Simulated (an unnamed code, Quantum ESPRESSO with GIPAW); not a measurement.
# Reading a 13C spectrum of K2CaC2O6

A crystal of composition K2CaC2O6 (one database entry, not always the ambient form) has the 13C spectrum and parameters below, calculated by GIPAW (PBEsol; shifts against TMS, scatter of the reference line 0.8 ppm; spans on the shift scale).

Simulated spectrum, 13C MAS at 30 kHz, 16.4 T (175.6 MHz), lines broadened by 0.8 ppm; rigid lattice, with dipolar and J couplings left out: a single narrow line at 166.9 ppm.

```csv
line,δ_iso (ppm),relative area,span (ppm),skew
A,166.9,1,62.9,1.00
```

Q: What surrounds each C site, and how symmetric is it?

A: skew ±1 point to an axis of order three or more.  The structure behind these values (space group R-3m; other structures could give like values):

```csv
line,surroundings,neighbours,bonds (Å),site symmetry
A,CO3,3,1.296,3m
```

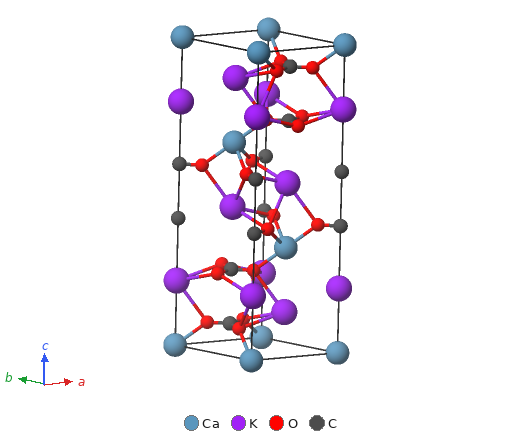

The structure (calcium blue, potassium purple, oxygen red, carbon dark grey). Bonds to atoms that aren't drawn are left out. Some periodic images of atoms are drawn too.

Wall times in the study that this comes from, which may hold more runs than are used here (PBEsol, K2CaC2O6, 11 atoms, k-mesh 4×4×4, cutoff 55 Ry), all on 4 MPI ranks of Arm Neoverse V2, shared host:

| program | run | wall time |
| --- | --- | --- |
| Quantum ESPRESSO | SCF | 2.6 min |
| Quantum ESPRESSO's gipaw.x | NMR shieldings | 11 min |

Each time is that of one step. Some steps read the files of earlier runs, which need not all be listed here.

[Banner, clock, file and message-heading lines were taken out of the pw.x and gipaw.x logs.]

[Logs are printed without paths, hosts, clocks, repeated set-up lines and the standing remarks that a program may print on its own settings, such as how far it seeks lower states.]

[Hosts, paths, dates, database ids (printed as entryN), source tags and the programs' standing remarks are cut or masked in the printed files.]

[This study's Quantum ESPRESSO runs used a patched development version (8.0dev).]
